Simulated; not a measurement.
**Optical spectrum of GaN, level by level**

Aim: to see which settings the spectrum of GaN depends on, and what each costs.

Main program and level: unnamed code; DFT, PBE, plane-wave PAW, default files, scalar-relativistic, independent-particle optical response without local fields.

In doubt: masses and optical values from hybrid runs of this build are listed as unsure, which bears on optical spectra.

## (1) Set-up

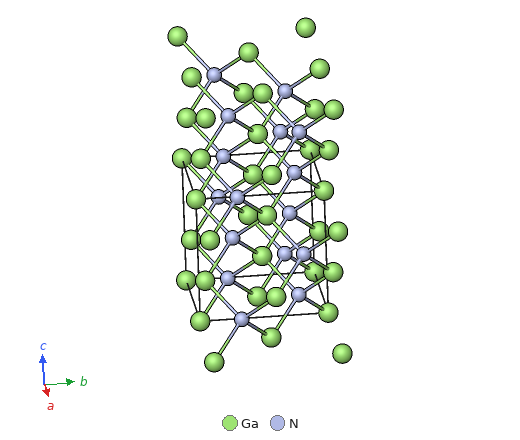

The cell as given, slightly off an axis (gallium green, nitrogen light blue). 2×1×2 cells are drawn. This picture shows the conventional cell, with its axes. Bonds to atoms that aren't drawn are left out. Some periodic images of atoms are drawn too.

## (2) Spectrum

The spectrum is a sum over vertical transitions between filled and empty bands at the fixed density, so many empty bands are needed.

input.yaml reads:

```yaml
crystal:
  lattice:
    - [0.0, 2.2535006075, 2.2535006075]
    - [2.2535006075, 0.0, 2.2535006075]
    - [2.2535006075, 2.2535006075, 0.0]
  atoms:
    - { symbol: Ga, position: [0.0, 0.0, 0.0] }
    - { symbol: "N", position: [0.25, 0.25, 0.25] }
kpoints:
  mp_grid: { grid: [9, 9, 9] }
scf:
  occupations: { method: fixed }
hamiltonian:
  xc: pbe
  pseudopotentials: { kind: paw }
output:
  optics:
    e_range: [0, 20]
    de: 0.05
    sigma: 0.1
    nscf_kmesh: { grid: [10, 10, 10] }
    bands: { spectra_wanted_up_to: 20 }
```

On the command line:

```
$ dft run input.yaml --threads 4 --pin off --max-ram 8192MiB --backend cpu --events-out ev --progress --plain --runs-dir out
```

Numbers of over 12 decimals in the logs are rounded to 6 here.

What it wrote:

```text
[...]
Crystal: 2 atoms, lattice volume = 22.888 Å³
Basis set: ecut = 420 eV, 459 PW (Γ)
Bands: 13, of which v1, the nominal top of the filled ones, is band 9 counted from 1 (8 counted from 0)
[...]
Space group: F-43m (ITA 216), of the structure as read, at distance tolerance 2.8e-5 Å
k-points: 35 of 729 (time reversal used)
[...]
preconditioner: auto → none  [insulator: Δε(μ)=1.714 eV  Ē_g=18.753 eV  n_scr=8 (ndim 8)  ℏωp=32.9 eV  f_vac=0.001  ε∞_Penn≈4.1]
[...]
SCF 1 converged in 8 iterations: F = -4167.897981 eV  dr2 = 2.22e-12
[...]
SCF converged after 8 iterations
Free energy (F): -4167.897981 eV
[...]
Fermi energy:    9.650016 eV
[...]
(head of the table of spectra)
# eps_inf(xx yy zz) = 6.092547 6.092547 6.092547
# eps_inf_bands = all
# eps_inf_summed_bands(xx yy zz) = 6.002271 6.002271 6.002271
# eps_inf_completed(xx yy zz) = 6.092547 6.092547 6.092547
# k_sum = mesh_cells
# eps2_relative_error = 0.0012
# eps_inf_relative_error = 0.0037
# f_sum_n_eff(xx yy zz) = 8.133869 8.133869 8.133869 of n_electrons = 18.000000
# f_sum_n_eff_momentum_only(xx yy zz) = 7.454781 7.454781 7.454781
# n_bands = 23
# n_bands_set_by = photon_energy
# valid_up_to_ev = 31.145530
# evaluated_top_ev = 53.850000
# all_electron_strengths = true
# band_completion = completed
# lanczos_steps = 7
# wanted_up_to_ev = 20.000000
# change_inside_cells = 0.0009 (estimated)
```

It took 3.1 s on 4 threads of Intel Xeon Platinum 8488C (Sapphire Rapids), shared host; peak memory 0.67 GiB.

Numbers from this step:

* electronic dielectric constant ε∞, mean over x, y and z (by symmetry where fewer were run): 6.093
* absorption onset, first axis (α over 10⁴ cm⁻¹, or the direct gap if that lies higher): 1.742 eV
* main peak of Im epsilon, first axis: 9.017 eV
* photocurrent from vertical transitions in a film 500 nm thick on a perfect mirror (two passes), AM1.5G, no front reflection, all carriers collected: 20.79 mA/cm²
* least direct gap on the mesh: 1.717 eV
* bands summed: 23
* spectra valid up to: 31.15 eV
* program's estimate of the k-sum error in Im epsilon: 0.12 %
* electrons in the f-sum: 8.134

The Im ε, any direction has structure finer than the step of the table below, so its rows give means over 2 eV, whole bins alone (the curve runs from 0 to 20 eV). Peaks (eV: height): 7.2: 8.42, 9.0: 9.93, 11.4: 8.12.

Im ε, any direction against photon energy; means over each step:

```csv
photon energy (eV),"Im ε, any direction"
2,0.749
4,1.95
6,5.79
8,6.11
10,6.30
12,4.93
14,1.59
16,0.789
18,0.722
```

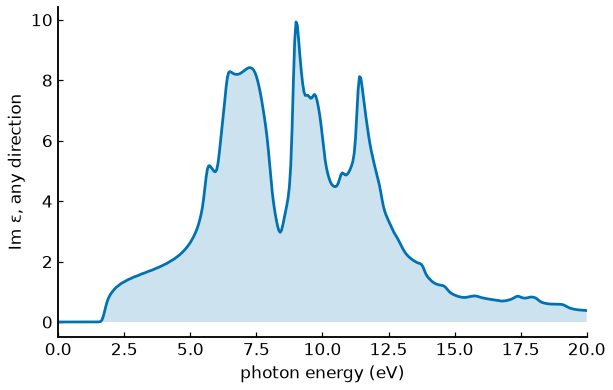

Im ε, any direction, plotted against photon energy.

## (3) Base functional on a coarse mesh, 9×9×9

To tell the functional's effect from that of the sum over k, the base functional is repeated as a sum at the points of a coarse mesh.

input.yaml, the sections that differ from step 2:

```yaml
kpoints:
  mp_grid: { grid: [7, 7, 7] }
scf:
  occupations: { method: fixed }
  n_extra_bands: 12
output:
  optics:
    e_range: [0, 12]
    de: 0.05
    sigma: 0.2
    nscf_kmesh: { grid: [9, 9, 9] }
    kdotp_interpolation: "off"
    bands: scf
# crystal, hamiltonian: as in step 2
```

What it wrote:

```text
[...]
Crystal: 2 atoms, lattice volume = 22.888 Å³
Basis set: ecut = 420 eV, 459 PW (Γ)
Bands: 21, of which v1, the nominal top of the filled ones, is band 9 counted from 1 (8 counted from 0)
[...]
k-points: 20 of 343 (time reversal used)
[...]
SCF 1 converged in 8 iterations: F = -4167.896988 eV  dr2 = 8.26e-12
[...]
SCF converged after 8 iterations
Free energy (F): -4167.896988 eV
[...]
Fermi energy:    9.651634 eV
[...]
(head of the table of spectra)
# eps_inf(xx yy zz) = 6.168487 6.168487 6.168487
# eps_inf_bands = summed_by_request
# eps_inf_summed_bands(xx yy zz) = 6.168487 6.168487 6.168487
# k_sum = mesh_points (output.optics.kdotp_interpolation: off)
# eps_inf_relative_error = 0.0511
# f_sum_n_eff(xx yy zz) = 7.800054 7.800054 7.800054 of n_electrons = 18.000000
# f_sum_n_eff_momentum_only(xx yy zz) = 7.278797 7.278797 7.278797
# n_bands = 21
# valid_up_to_ev = 29.442615
# evaluated_top_ev = 49.750000
# all_electron_strengths = true
```

Elapsed: 1 s, on 4 threads; peak memory 0.42 GiB.

This step gave:

```
electronic dielectric constant ε∞, mean over x, y and z (by symmetry where fewer were run) : 6.168
least direct gap on the mesh                                                               : 1.716 eV
bands summed                                                                               : 21
spectra valid up to                                                                        : 29.44 eV
electrons in the f-sum                                                                     : 7.800
```

The sum runs over mesh points 0.27 Å⁻¹ apart with no interpolation, so peaks are partly noise of the mesh and static values carry its error.

The runs together. Im ε against photon energy; read off at these points:

```csv
photon energy (eV),base run,"base functional on a coarse mesh, 9×9×9"
0.0,0,0
2.0,0.944,0.333
4.0,1.89,0.956
6.0,5.04,6.36
6.5,8.29,11.3
7.2,8.41,8.23
8.0,5.23,5.85
9.0,9.93,10.7
10.0,6.11,7.87
11.4,8.12,8.35
12.0,5.08,5.09
14.0,1.47,-
16.0,0.811,-
18.0,0.816,-
20.0,0.380,-
```

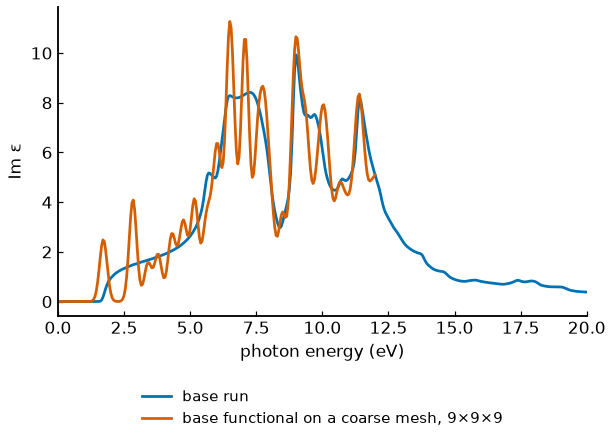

Im ε against photon energy.

ε∞ goes from 6.09 to 6.17 and the least direct gap stays at 1.72 eV, in 33 % of the base run's time. The lines are 0.2 eV wide here and 0.1 eV there, which moves peaks by itself. This run lacks the estimate for the higher bands; the summed bands alone gave 6.00 in the other.

## (4) Hybrid HSE06

With a share of exact exchange the empty bands move up; the electron-hole attraction is still left out at this level.

This step: DFT, HSE06, plane-wave PAW, default files, scalar-relativistic, independent-particle optical response without local fields.

Edit input.yaml of step 3 so:

```diff
@@ -14,3 +14,3 @@
 hamiltonian:
-  xc: pbe
+  xc: hse06
   pseudopotentials: { kind: paw }
@@ -22,3 +22,2 @@
     nscf_kmesh: { grid: [9, 9, 9] }
-    kdotp_interpolation: "off"
     bands: scf
```

What it wrote:

```text
[...]
Crystal: 2 atoms, lattice volume = 22.888 Å³
Basis set: ecut = 420 eV, 459 PW (Γ)
Bands: 21, of which v1, the nominal top of the filled ones, is band 9 counted from 1 (8 counted from 0)
[...]
k-points: 20 of 343 (time reversal used)
[...]
SCF 3 converged in 7 iterations: F = -4168.390971 eV  dr2 = 1.76e-13
[...]
SCF 4 converged in 3 iterations: F = -4168.390971 eV  dr2 = 4.91e-12
[...]
Free energy (F): -4168.390971 eV
[...]
Fermi energy:    8.821287 eV
[...]
(head of the table of spectra)
# eps_inf(xx yy zz) = 4.727223 4.727223 4.727223
# eps_inf_bands = summed_by_request
# eps_inf_summed_bands(xx yy zz) = 4.727223 4.727223 4.727223
# k_sum = mesh_points (a hybrid's exchange is known at the k-points alone)
# f_sum_n_eff(xx yy zz) = 8.669724 8.669724 8.669724 of n_electrons = 18.000000
# f_sum_n_eff_momentum_only(xx yy zz) = 6.395553 6.395553 6.395553
# n_bands = 21
# valid_up_to_ev = 19.553405
# evaluated_top_ev = 53.850000
# all_electron_strengths = true
```

Wall time 6.4 min (4 threads); peak memory 1.4 GiB; 24 min of CPU time.

This step gave:

- electronic dielectric constant ε∞, mean over x, y and z (by symmetry where fewer were run): 4.727
- least direct gap on the mesh: 2.957 eV
- spectra valid up to: 19.55 eV
- electrons in the f-sum: 8.670

The sum runs over mesh points 0.27 Å⁻¹ apart with no interpolation, so peaks are partly noise of the mesh and static values carry its error.

The Im ε has structure finer than the step of the table below, so its rows give means over 0.5 eV, whole bins alone (the curve runs from 0 to 12 eV). Peaks (eV: height): yardstick 5.15: 4.13, 6.50: 11.3, 7.10: 10.6, 7.75: 8.66, 9.00: 10.7, 10.05: 7.92, 11.40: 8.35; hybrid HSE06 4.05: 2.86, 6.65: 3.27, 8.00: 8.90, 8.55: 9.52, 9.40: 8.44, 10.70: 9.10, 11.80: 6.74.

The runs together. Im ε against photon energy; means over each step:

```csv
photon energy (eV),yardstick,hybrid HSE06
1.0,9.7e-4,0
1.5,1.05,0
2.0,0.719,0
2.5,0.799,0.0605
3.0,2.26,0.740
3.5,1.46,0.0413
4.0,1.53,1.81
4.5,2.65,0.884
5.0,3.32,1.16
5.5,3.16,1.31
6.0,5.58,2.34
6.5,8.83,2.38
7.0,8.15,2.75
7.5,6.80,5.39
8.0,5.79,7.43
8.5,3.36,7.87
9.0,8.91,5.15
9.5,6.30,5.99
10.0,6.97,2.86
10.5,4.60,6.08
11.0,4.89,6.89
11.5,6.96,5.35
```

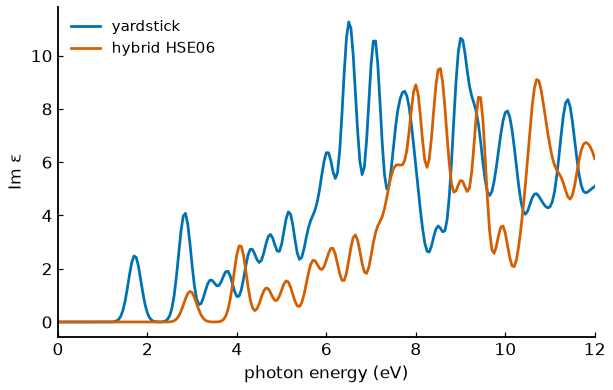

Im ε, plotted against photon energy.

Against “base functional on a coarse mesh, 9×9×9”: ε∞ goes from 6.17 to 4.73 and the least direct gap goes from 1.72 to 2.96 eV, at 379 times that run's time.

## (5) Functional LDA

Another local or semilocal functional on the same cell shows how much of the result is the choice of functional.

This step: DFT, LDA, plane-wave PAW, default files, scalar-relativistic, independent-particle optical response without local fields.

input.yaml reads:

```yaml
crystal:
  lattice:
    - [0.0, 2.2535006075, 2.2535006075]
    - [2.2535006075, 0.0, 2.2535006075]
    - [2.2535006075, 2.2535006075, 0.0]
  atoms:
    - { symbol: Ga, position: [0.0, 0.0, 0.0] }
    - { symbol: "N", position: [0.25, 0.25, 0.25] }
kpoints:
  mp_grid: { grid: [9, 9, 9] }
scf:
  occupations: { method: fixed }
hamiltonian:
  xc: lda
  pseudopotentials: { kind: paw }
output:
  optics:
    e_range: [0, 20]
    de: 0.05
    sigma: 0.1
    nscf_kmesh: { grid: [10, 10, 10] }
    bands: { spectra_wanted_up_to: 20 }
```

What it wrote:

```text
[...]
Crystal: 2 atoms, lattice volume = 22.888 Å³
Basis set: ecut = 420 eV, 459 PW (Γ)
Bands: 13, of which v1, the nominal top of the filled ones, is band 9 counted from 1 (8 counted from 0)
[...]
k-points: 35 of 729 (time reversal used)
[...]
SCF 1 converged in 8 iterations: F = -4082.066941 eV  dr2 = 1.04e-13
[...]
SCF converged after 8 iterations
Free energy (F): -4082.066941 eV
[...]
Fermi energy:    9.279936 eV
[...]
(head of the table of spectra)
# eps_inf(xx yy zz) = 6.191895 6.191895 6.191895
# eps_inf_bands = all
# eps_inf_summed_bands(xx yy zz) = 6.101001 6.101001 6.101001
# eps_inf_completed(xx yy zz) = 6.191895 6.191895 6.191895
# k_sum = mesh_cells
# eps2_relative_error = 0.0012
# eps_inf_relative_error = 0.0037
# f_sum_n_eff(xx yy zz) = 8.137124 8.137124 8.137124 of n_electrons = 18.000000
# f_sum_n_eff_momentum_only(xx yy zz) = 7.477895 7.477895 7.477895
# n_bands = 23
# n_bands_set_by = photon_energy
# valid_up_to_ev = 31.032859
# evaluated_top_ev = 53.700000
# all_electron_strengths = true
# band_completion = completed
# lanczos_steps = 7
# wanted_up_to_ev = 20.000000
# change_inside_cells = 0.0008 (estimated)
```

Elapsed: 3.1 s, on 4 threads; peak memory 0.66 GiB.

Read-outs, printed or worked out from the files:

| Item | Value |
| --- | --- |
| electronic dielectric constant ε∞, mean over x, y and z (by symmetry where fewer were run) | 6.192 |
| absorption onset, first axis (α over 10⁴ cm⁻¹, or the direct gap if that lies higher) | 1.758 eV |
| main peak of Im epsilon, first axis | 8.858 eV |
| photocurrent from vertical transitions in a film 500 nm thick on a perfect mirror (two passes), AM1.5G, no front reflection, all carriers collected | 20.38 mA/cm² |
| least direct gap on the mesh | 1.732 eV |
| bands summed | 23 |
| spectra valid up to | 31.03 eV |
| electrons in the f-sum | 8.137 |

The Im ε has structure finer than the step of the table below, so its rows give means over 1 eV, whole bins alone (the curve runs from 0 to 20 eV). Peaks (eV: height): base run 7.2: 8.42, 9.0: 9.93, 11.4: 8.12; functional LDA 7.2: 8.80, 8.8: 10.4, 11.2: 8.16.

The runs together. Table of Im ε by photon energy; means over each step:

```csv
photon energy (eV),base run,functional LDA
1,0,0
2,0.779,0.761
3,1.53,1.54
4,1.90,1.94
5,2.76,3.00
6,5.88,6.26
7,8.29,8.58
8,5.30,5.03
9,6.89,7.68
10,6.06,5.77
11,5.61,6.15
12,5.19,4.62
13,2.55,2.37
14,1.56,1.48
15,0.946,0.894
16,0.806,0.788
17,0.751,0.742
18,0.751,0.708
19,0.550,0.548
```

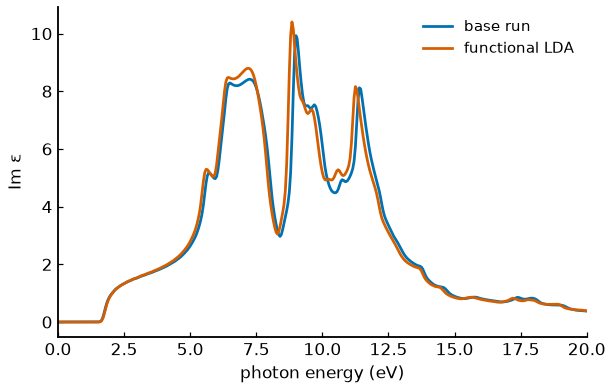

Im ε against photon energy.

ε∞ goes from 6.09 to 6.19, the least direct gap goes from 1.72 to 1.73 eV, the onset goes from 1.74 to 1.76 eV and the main peak goes from 9.02 to 8.86 eV, at about the same cost.

## (6) Functional r2SCAN

r2SCAN is a meta-GGA; through the kinetic-energy density it tends to open gaps somewhat over a GGA.

This step: DFT, r2SCAN, plane-wave PAW, default files, scalar-relativistic, independent-particle optical response without local fields.

Edit input.yaml of step 5 so:

```diff
@@ -13,3 +13,3 @@
 hamiltonian:
-  xc: lda
+  xc: r2scan
   pseudopotentials: { kind: paw }
```

What it wrote:

```text
[...]
Crystal: 2 atoms, lattice volume = 22.888 Å³
Basis set: ecut = 500 eV, 561 PW (Γ), exchange–correlation on 96×96×96 points (64 copies of the dense FFT grid, shifted against one another)
Bands: 13, of which v1, the nominal top of the filled ones, is band 9 counted from 1 (8 counted from 0)
[...]
k-points: 35 of 729 (time reversal used)
[...]
SCF 1 converged in 10 iterations: F = -4176.372510 eV  dr2 = 6.91e-13
[...]
SCF converged after 10 iterations
Free energy (F): -4176.372510 eV
[...]
Fermi energy:    9.374221 eV
[...]
(head of the table of spectra)
# eps_inf(xx yy zz) = 5.474682 5.474682 5.474682
# eps_inf_bands = all
# eps_inf_summed_bands(xx yy zz) = 5.387205 5.387205 5.387205
# eps_inf_completed(xx yy zz) = 5.474682 5.474682 5.474682
# k_sum = mesh_cells
# eps2_relative_error = 0.0012
# eps_inf_relative_error = 0.0038
# f_sum_n_eff(xx yy zz) = 8.470447 8.470447 8.470447 of n_electrons = 18.000000
# f_sum_n_eff_momentum_only(xx yy zz) = 7.108235 7.108235 7.108235
# n_bands = 23
# n_bands_set_by = photon_energy
# valid_up_to_ev = 32.490468
# evaluated_top_ev = 56.050000
# all_electron_strengths = true
# band_completion = completed
# lanczos_steps = 7
# wanted_up_to_ev = 20.000000
# change_inside_cells = 0.0006 (estimated)
```

The job ended after 4.3 s (4 threads; peak memory 0.73 GiB; 16 s of CPU time).

Numbers from this step:

- electronic dielectric constant ε∞, mean over x, y and z (by symmetry where fewer were run): 5.475
- absorption onset, first axis (α over 10⁴ cm⁻¹, or the direct gap if that lies higher): 2.148 eV
- main peak of Im epsilon, first axis: 9.701 eV
- photocurrent from vertical transitions in a film 500 nm thick on a perfect mirror (two passes), AM1.5G, no front reflection, all carriers collected: 11.26 mA/cm²
- least direct gap on the mesh: 2.127 eV
- spectra valid up to: 32.49 eV
- electrons in the f-sum: 8.470

(Part 1 of 2 ends here.)

[Logs are printed without paths, hosts, clocks, repeated set-up lines and the standing remarks that a program may print on its own settings, such as how far it seeks lower states.]

[Hosts, paths, dates, database ids (printed as entryN), source tags and the programs' standing remarks are cut or masked in the printed files.]
